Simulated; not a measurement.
## Formation energy and levels of the vacancy V_O in SnO2 (P4_2/mnm)

Aim: at which Fermi levels does V_O in SnO2 (P4_2/mnm) change its charge? The model is a cell of 72 host atoms with 1 O taken out.

Method: place-levels on PBEsol runs: charge-transition levels and formation energies with image-charge correction and potential alignment at the atomic sites; PAW set soft_1.

**Measured values to reproduce.**

For SnO2, rutile (undoped SnO2, literature value), “Effect of Cu F Co-doping on the Properties of AgSnO2 Contact” (2019, pmc:6679235) quotes earlier work: band gap (band gap of intrinsic SnO2, quoted experimental value) 3.6 eV [Literature value cited in passing in the theory part; measurement method, temperature and …].

## Step 1: Set-up

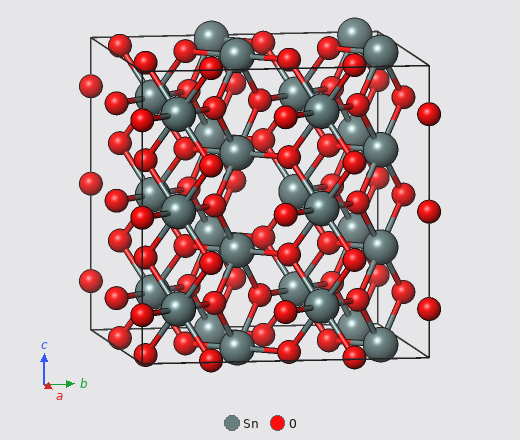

Start, viewed slightly off an axis; tin teal, oxygen red. Bonds to atoms that aren't drawn are left out. Some periodic images of atoms are drawn too.

The cell holds 71 atoms: 24 Sn and 47 O. Its edges and angles: a = 9.537 Å, b = 9.538 Å, c = 9.634 Å, α = 90.0°, β = 90.0°, γ = 90.0°. It derives from SnO2 (space group P4_2/mnm). Nearest the centre at fractional (0.403, 0.597, 0.500): Sn25 at 2.07 Å, Sn67 at 2.07 Å, Sn61 at 2.07 Å, O46 at 2.61 Å, O68 at 2.92 Å, O62 at 2.92 Å, O32 at 2.92 Å, O27 at 2.92 Å.

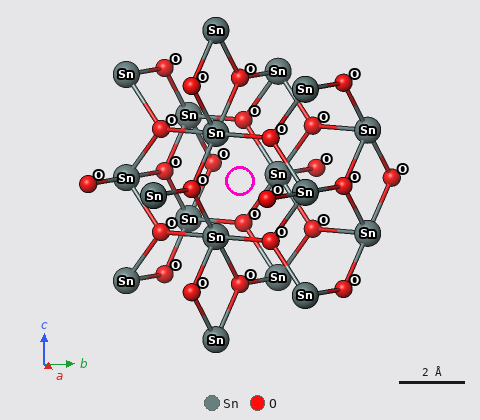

The atoms within 5 Å of the centre. A ring marks the centre wherever it is empty.

As a file:

```xyz
71
Lattice="9.5366 0.0000 0.0000 0.0000 9.5379 0.0000 0.0000 0.0000 9.6341" Properties=species:S:1:pos:R:3 pbc="T T T"
Sn    2.3841    2.3845    1.6057
Sn    0.0000    0.0000    0.0000
O     1.4603    1.4609    0.0000
O     3.8444    0.9235    1.6057
O     0.9239    3.8454    1.6057
O     3.3080    3.3080    0.0000
Sn    2.3841    2.3845    4.8171
Sn    0.0000    0.0000    3.2114
O     1.4603    1.4609    3.2114
O     3.8444    0.9235    4.8171
O     0.9239    3.8454    4.8171
O     3.3080    3.3080    3.2114
Sn    2.3841    2.3845    8.0284
Sn    0.0000    0.0000    6.4228
O     1.4603    1.4609    6.4228
O     3.8444    0.9235    8.0284
O     0.9239    3.8454    8.0284
O     3.3080    3.3080    6.4228
Sn    2.3841    7.1534    1.6057
Sn    0.0000    4.7689    0.0000
O     1.4603    6.2299    0.0000
O     3.8444    5.6925    1.6057
O     0.9239    8.6143    1.6057
O     3.3080    8.0770    0.0000
Sn    2.3841    7.1534    4.8171
Sn    0.0000    4.7689    3.2114
O     1.4603    6.2299    3.2114
O     0.9239    8.6143    4.8171
O     3.3080    8.0770    3.2114
Sn    2.3841    7.1534    8.0284
Sn    0.0000    4.7689    6.4228
O     1.4603    6.2299    6.4228
O     3.8444    5.6925    8.0284
O     0.9239    8.6143    8.0284
O     3.3080    8.0770    6.4228
Sn    7.1524    2.3845    1.6057
Sn    4.7683    0.0000    0.0000
O     6.2286    1.4609    0.0000
O     8.6127    0.9235    1.6057
O     5.6921    3.8454    1.6057
O     8.0763    3.3080    0.0000
Sn    7.1524    2.3845    4.8171
Sn    4.7683    0.0000    3.2114
O     6.2286    1.4609    3.2114
O     8.6127    0.9235    4.8171
O     5.6921    3.8454    4.8171
O     8.0763    3.3080    3.2114
Sn    7.1524    2.3845    8.0284
Sn    4.7683    0.0000    6.4228
O     6.2286    1.4609    6.4228
O     8.6127    0.9235    8.0284
O     5.6921    3.8454    8.0284
O     8.0763    3.3080    6.4228
Sn    7.1524    7.1534    1.6057
Sn    4.7683    4.7689    0.0000
O     6.2286    6.2299    0.0000
O     8.6127    5.6925    1.6057
O     5.6921    8.6143    1.6057
O     8.0763    8.0770    0.0000
Sn    7.1524    7.1534    4.8171
Sn    4.7683    4.7689    3.2114
O     6.2286    6.2299    3.2114
O     8.6127    5.6925    4.8171
O     5.6921    8.6143    4.8171
O     8.0763    8.0770    3.2114
Sn    7.1524    7.1534    8.0284
Sn    4.7683    4.7689    6.4228
O     6.2286    6.2299    6.4228
O     8.6127    5.6925    8.0284
O     5.6921    8.6143    8.0284
O     8.0763    8.0770    6.4228
```

The host's dielectric constants go in as inputs: (4.60, 4.60, 4.91) for the electrons alone, (13.48, 13.48, 10.41) with the ions, from a response run on this crystal (DFPT, PBEsol) at that run's own cell.

The cell's shortest repeat is 9.5 Å.

## Step 2: The runs of each charge state

A transition level is the Fermi level at which two charge states cost the same, so each charge needs its own total energy, at its own relaxed structure.

Random displacements of about 0.05 Å break the site symmetry at the start, so that the relaxation can reach a distorted minimum if there is one. Forces are taken at one point at (¼, ¼, ¼). The cell holds 1 electron more than the neutral one, with a uniform background that keeps it neutral on the whole. The electron count is odd, so at least one spin is unpaired; this run locks the moment at 1 μB.

The sampling was tested on the host first: at the k-points planned (1x1x1 shifted 0.25 0.25 0.25) its energy lies 0.000 eV an atom from the dense-mesh value, under the bound of 0.02 eV set for this test; that bounds the host's error, not the defect's.

One of the inputs; charge, spin and start change from state to state.

qm1_M1.relax/input.yaml reads:

```yaml
crystal:
  lattice:
    - [4.76829321, 0.0, 0.0]
    - [0.0, 4.76893569, 0.0]
    - [0.0, 0.0, 3.21137958]
  atoms:
    - { symbol: Sn, position: [0.5, 0.5, 0.5] }
    - { symbol: Sn, position: [0.0, 0.0, 0.0] }
    - { symbol: O, position: [0.3062512, 0.30634092, 0.0] }
    - { symbol: O, position: [0.8062512, 0.19365908, 0.5] }
    - { symbol: O, position: [0.1937488, 0.80634092, 0.5] }
    - { symbol: O, position: [0.6937488, 0.69365908, 0.0] }
  supercell: [2, 2, 3]
  defects: [{ vacancy: 27 }]
total_charge: -1
basis:
  ecutwfc: 420
  xc_grid: 2
hamiltonian:
  xc: pbesol
  pseudopotentials: { kind: paw, paw: { folder: soft_1 }, xc_functional: pbe }
kpoints:
  mp_grid: { grid: [1, 1, 1], shift: [0.25, 0.25, 0.25] }
magnetization:
  spin_polarized: true
  initial_magnetization: 1
  spin_locking: { lock_magnetization: hard }
scf:
  occupations: { method: fixed }
  max_iter: 60
output:
  forces: true
  charged_corrections: { epsilon: [4.6, 4.6, 4.91], static_epsilon: [13.48, 13.48, 10.41] }
relax:
  f_tol: 0.02
  max_steps: 80
  random_displacement: { amplitude: 0.05, seed: 6388 }
checkpoint:
  write: "../qm1_M1.relax.run"
  compress: false
  write_wavefunctions: true
  write_every: 100000
```

Run with:

```bash
$ dft run input.yaml --threads 4 --pin off --max-ram 15073MiB --backend cpu --events-out ev --progress --plain --runs-dir out
```

Defect states can disperse in a cell of this size, so the energy is taken again at a 2×2×2 shifted mesh, on the relaxed structure.

The run of this state that the levels use, under PBEsol:

qm1_M1.point/input.yaml reads:

```yaml
crystal:
  checkpoint: "../qm1_M1.relax.run"
  host: checkpoint
total_charge: -1
basis:
  ecutwfc: 420
  xc_grid: 2
hamiltonian:
  xc: pbesol
  pseudopotentials: { kind: paw, paw: { folder: soft_1 }, xc_functional: pbe }
kpoints:
  mp_grid: { grid: [2, 2, 2], shift: [0.5, 0.5, 0.5] }
magnetization:
  spin_polarized: true
  initial_magnetization: 1
  spin_locking: { lock_magnetization: hard }
scf:
  occupations: { method: fermi_dirac, width: 0.01 }
  max_iter: 60
output:
  forces: true
  eigenvalues: true
  charged_corrections:
    epsilon: [4.6, 4.6, 4.91]
    static_epsilon: [13.48, 13.48, 10.41]
    defect_position: [0.403126, 0.59683, 0.5]
  eigenstates: { localisation: true }
  populations: true
  efg: {}
  band_densities: [{ bands: [v1, v1] }, { bands: [c1, c1] }]
  write_density: true
  write_potential: true
  volumetric_format: npy
  elf: true
checkpoint:
  read: "../qm1_M1.relax.run"
  write: "../qm1_M1.point.run"
  compress: false
  write_wavefunctions: false
  write_every: 100000
```

Relaxations under PBEsol at one point at (¼, ¼, ¼); times on 4 threads of Arm Neoverse V2, shared host:

```tsv
charge	moment (μB)	occupations	outcome	steps	largest displacement against the far atoms (Å)	time
−1	1	fixed	converged	7	0.09	3.5 min
0	0	fixed	converged	6	0.07	95 s
+1	1	fixed	converged	4	0.14	2.3 min
+2	0	fixed	converged	5	0.23	85 s
```

Single points under PBEsol at a 2×2×2 shifted mesh; times on 4 threads of Arm Neoverse V2, shared host:

```tsv
charge	moment (μB)	occupations	outcome	time
−1	1	fermi-dirac	converged	5.1 min
0	0	fermi-dirac	converged	1.8 min
+1	1	fermi-dirac	converged	4.1 min
+2	0	fermi-dirac	converged	1.9 min
```

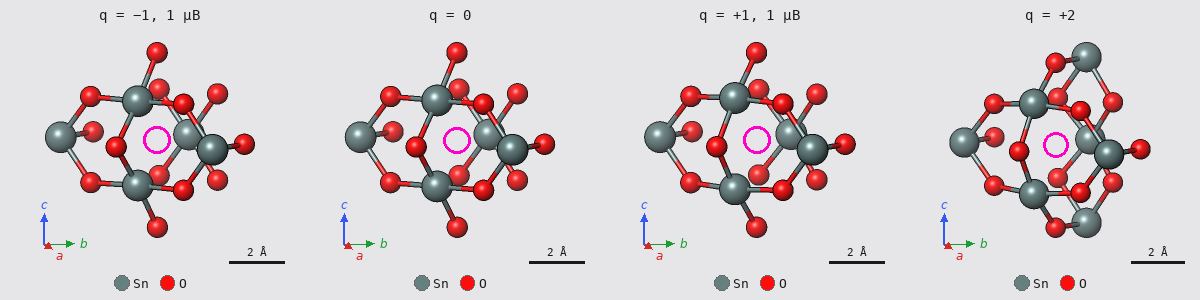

The structures near the centre after relaxation with PBEsol, by charge. A ring marks the centre wherever it is empty.

Distances (Å) from the ideal centre to the nearest atoms after relaxation with PBEsol:

```tsv
charge	moment (μB)	1.	2.	3.	4.	5.	6.
−1	1	Sn 1.98	Sn 1.99	Sn 2.05	O 2.63	O 2.88	O 2.88
0	0	Sn 2.04	Sn 2.04	Sn 2.07	O 2.62	O 2.87	O 2.88
+1	1	Sn 2.18	Sn 2.18	Sn 2.21	O 2.56	O 2.84	O 2.84
+2	0	Sn 2.29	Sn 2.29	Sn 2.29	O 2.49	O 2.81	O 2.81
```

## Step 3: Levels against the band edges, PBEsol

A charged cell interacts with its images and the background, and its potential has another zero than the host's. place-levels removes the first by a point-charge model, screened by the static dielectric constant since the ions have relaxed around the charge, and the second by comparing potentials at atoms far from the defect.

The host is a run of the defect-free crystal in the same cutoffs, grids and k-points, so that basis and sampling errors cancel in part in the differences. The host is run in a cell of 6 atoms on a matching mesh. Its band edges are searched through the zone by a band path, so the gap is smaller than, or equal to, that on the mesh. Chemical potentials are energies per atom of O (O2 molecule), run with the same functional and cutoff.

levels.point.yaml reads:

```yaml
host:
  run: host.point.run
states: [qm1_M1.point.run, q0.point.run, qp1_M1.point.run, qp2.point.run]
geometry_from:
  qm1_M1.point.run: qm1_M1.relax.run
  q0.point.run: q0.relax.run
  qp1_M1.point.run: qp1_M1.relax.run
  qp2.point.run: qp2.relax.run
  host.point.run: host.relax.run
chemical_potentials:
  O:
    energy: -558.291301
    dataset: <sha256 of the dataset>
epsilon: [4.6, 4.6, 4.91]
static_epsilon: [13.48, 13.48, 10.41]
vertical:
  - { from: qm1_M1.point.run, to: qm1_M1.point_neutral.run }
  - { from: qp1_M1.point.run, to: qp1_M1.point_neutral.run }
  - { from: qp2.point.run, to: qp2.point_neutral.run }
```

Run with:

```bash
$ dft place-levels levels.point.yaml -- --threads 4 --pin off --max-ram 15073MiB
```

Numbers of over 12 decimals in the logs are rounded to 6 here.

The program printed:

```text
[... repeated set-up lines and file paths are left out, and long positions are rounded to six places ...]
(+2/+1) 1.071 eV above the valence edge, in the conduction band; not on the lower envelope
(+1/0) 1.152 eV above the valence edge, in the conduction band; not on the lower envelope
(0/-1) 0.951 eV above the valence edge (+2.397 eV without the band-filling correction), in the conduction band; not on the lower envelope
(+2/-1) 1.058 eV above the valence edge (+1.540 eV without the band-filling correction), in the conduction band: charges between them are lowest nowhere
formation energy of charge +2: +1.767 eV with the Fermi level at the valence edge
formation energy of charge +1: +2.837 eV with the Fermi level at the valence edge
formation energy of charge 0: +3.989 eV with the Fermi level at the valence edge
formation energy of charge -1: +4.940 eV with the Fermi level at the valence edge
vertical -1 to 0: no energy, since no alignment is typed
  the change from vertical[0].from (qm1_M1.point.run) to vertical[0].to (qm1_M1.point_neutral.run): by its potential at epsilon [4.6, 4.6, 4.91] it stands at 0.357 0.643 0.500, with an rms radius of about 6.2 Å (3.6 3.6 3.6 Å across the planes of the cell's [...]
vertical +1 to 0: no energy, since no alignment is typed
  the change from vertical[1].from (qp1_M1.point.run) to vertical[1].to (qp1_M1.point_neutral.run): by its potential at epsilon [4.6, 4.6, 4.91] it stands at 0.421 0.578 0.500, with an rms radius of about 4.3 Å (2.4 2.4 2.6 Å across the planes of the cell's [...]
vertical +2 to 0: no energy, since no alignment is typed
  the change from vertical[2].from (qp2.point.run) to vertical[2].to (qp2.point_neutral.run): by its potential at epsilon [4.6, 4.6, 4.91] it stands at 0.423 0.578 0.500, with an rms radius of about 4.6 Å (2.6 2.6 2.7 Å across the planes of the cell's [...]
  edges by pbesol, gap 0.924 eV; the host is sampled to repeats of 26.98 Å
  the defect's cells are sampled to repeats of 26.98 Å, like sampling
  charge +2: -169177.0631 eV with its correction of +0.394 eV, at epsilon [13.48, 13.48, 10.41], aligned at sites: -0.1457 eV, mean over 39 atomic sites at or beyond 4.77 Å from the defect at [0.4031, 0.5968, 0.5000], with +0.000000 for the charge's moments [...]
  charge +1: -169166.8648 eV with its correction of +0.074 eV, at epsilon [13.48, 13.48, 10.41], aligned at sites: -0.0976 eV, mean over 39 atomic sites at or beyond 4.77 Å from the defect at [0.4031, 0.5968, 0.5000], with +0.000000 for the charge's moments [...]
  charge 0: +0.000 eV for its dipole among its images, +0.000 omitted
  charge -1: -169145.0604 eV with its correction of +0.161 eV, at epsilon [13.48, 13.48, 10.41], aligned at sites: +0.0106 eV, mean over 39 atomic sites at or beyond 4.77 Å from the defect at [0.4031, 0.5968, 0.5000], with +0.000000 for the charge's moments [...]
  of states[3] (qp2.point.run): it parts from the run at its places by a charge that spreads by about 2.7 Å along one vector (1.7 Å or more is wide), by its potential at epsilon [4.6, 4.6, 4.91], taken for that of held ions (one typed too small widens it), [...]
  of states[2] (qp1_M1.point.run): it parts from the run at its places by a charge that spreads by about 2.6 Å along one vector (1.7 Å or more is wide), by its potential at epsilon [4.6, 4.6, 4.91], taken for that of held ions (one typed too small widens it), [...]
  of states[1] (q0.point.run): its displacements don't fall off away from the defect: farther atoms stand 0.012 Å off the host's places. [...]
  of states[0] (qm1_M1.point.run): it parts from the run at its places by a charge that spreads by about 3.6 Å along one vector (1.7 Å or more is wide), by its potential at epsilon [4.6, 4.6, 4.91], taken for that of held ions (one typed too small widens it), [...]
  of vertical[0].from (qm1_M1.point.run): its displacements don't fall off away from the defect: farther atoms stand 0.017 Å off the host's places. [...]
  of vertical[0].to (qm1_M1.point_neutral.run): its displacements don't fall off away from the defect: farther atoms stand 0.017 Å off the host's places. [...]
  of vertical[1].from (qp1_M1.point.run): its displacements don't fall off away from the defect: farther atoms stand 0.029 Å off the host's places. [...]
  of vertical[1].to (qp1_M1.point_neutral.run): its displacements don't fall off away from the defect: farther atoms stand 0.029 Å off the host's places. [...]
  of vertical[2].from (qp2.point.run): its displacements don't fall off away from the defect: farther atoms stand 0.048 Å off the host's places. [...]
  of vertical[2].to (qp2.point_neutral.run): its displacements don't fall off away from the defect: farther atoms stand 0.048 Å off the host's places. [...]
```

Elapsed: 0.38 s, on 4 threads of Arm Neoverse V2, shared host.

Levels between the charges placed, in eV above the valence top:

```tsv
	gap (eV)	(+2/+1)	(+1/0)	(0/−1)
PBEsol	0.92	1.07	1.15	0.95
```

Corrections by state:

```tsv
charge	moment (μB)	image terms and alignment (eV)	band filling (eV)	ε used	over the lowest of its charge, as the program ranks them, band filling apart (eV)
+2	0.0	0.394	-	principal values (10.41, 13.48, 13.48)	0.000
+1	1.0	0.074	-	principal values (10.41, 13.48, 13.48)	0.000
0	0.0	0.000	-	-	0.000
−1	1.0	0.161	-1.446	principal values (10.41, 13.48, 13.48)	0.000
```

The charged structures listed were also run neutral, and place-levels reads from each pair, by the potential or the spins, how wide the charge is by which they differ; that can be the carrier of either run.

```tsv
charge	rms radius (Å)	spread where it is widest against the cell (Å)	wide from (Å)	reading
+2	4.6	2.72	1.67	wide
+1	4.3	2.56	1.67	wide
−1	6.2	3.64	1.67	wide
```

The neutral runs of these pairs need not share the spin of the lowest neutral state, and very wide values only mean spread over the cell.

From the program's caveats on the states, each cut to its opening words:

- charge +2: it parts from the run at its places by a charge that spreads by about 2.7 Å along one vector (1.7 Å or more is wide), by its potential at epsilon [4.6, 4.6, [...]
- charge +2: its displacements don't fall off away from the defect: farther atoms stand 0.048 Å off the host's places
- charge +1 (1 μB): it parts from the run at its places by a charge that spreads by about 2.6 Å along one vector (1.7 Å or more is wide), by its potential at epsilon [4.6, 4.6, [...]
- charge +1 (1 μB): its displacements don't fall off away from the defect: farther atoms stand 0.029 Å off the host's places
- charge 0: its displacements don't fall off away from the defect: farther atoms stand 0.012 Å off the host's places
- charge −1 (1 μB): it parts from the run at its places by a charge that spreads by about 3.6 Å along one vector (1.7 Å or more is wide), by its potential at epsilon [4.6, 4.6, [...]
- charge −1 (1 μB): a band-filling correction moves a carrier to the host's band edge, which changes its energy by -1.446 eV
- charge −1 (1 μB): its displacements don't fall off away from the defect: farther atoms stand 0.017 Å off the host's places
- charge −1 (1 μB): its moments are held at its close (magnetization.spin_locking), by a field of 0.017 eV a Bohr magneton, and its energy and levels are of the state that this [...]

The host's formation energy from the elements is -1.738 eV per atom; it sets how far the chemical potentials can move.

Limit set by the element alone; other compounds of these elements are not counted. Chemical potentials from the elements' reference states: O 0.00 eV, Sn -5.21 eV. Formation energies (O-rich), with the Fermi level at the valence top and at the conduction bottom (gap 0.92 eV):

```tsv
charge	at valence top (eV)	at conduction bottom (eV)	correction included (eV)
+2	1.77	3.62	0.39
+1	2.84	3.76	0.07
0	3.99	3.99	0.00
−1	4.94	4.02	-1.29
```

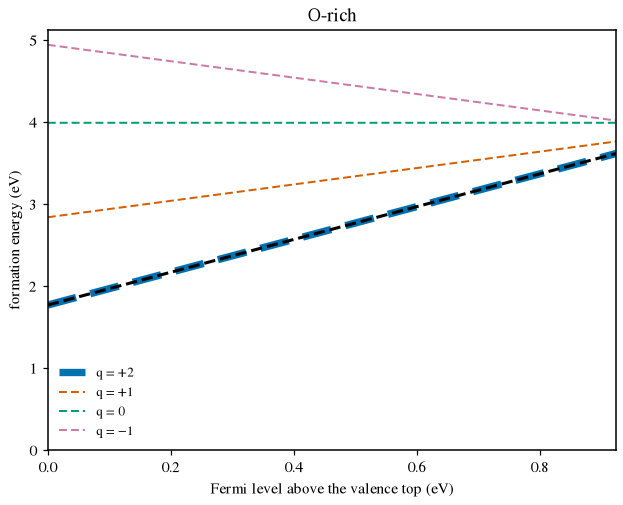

Formation energy against Fermi level; the thick line follows the lowest charge state.

(Part 1 of 2 ends here.)

[Logs are printed without paths, hosts, clocks, repeated set-up lines and the standing remarks that a program may print on its own settings, such as how far it seeks lower states.]

[Hosts, paths, dates, database ids (printed as entryN), source tags and the programs' standing remarks are cut or masked in the printed files.]

[Where a table of states has a column of steps, it counts the stored structures, which are thinned; the runs took as many ionic steps or more.]

[A defect's name tells the site on which it was built; relaxed atoms can leave that site.]

[For some hosts the program warned that the k-mesh of the response run may be too coarse for force constants and the static dielectric constant; such warnings are not shown here.]
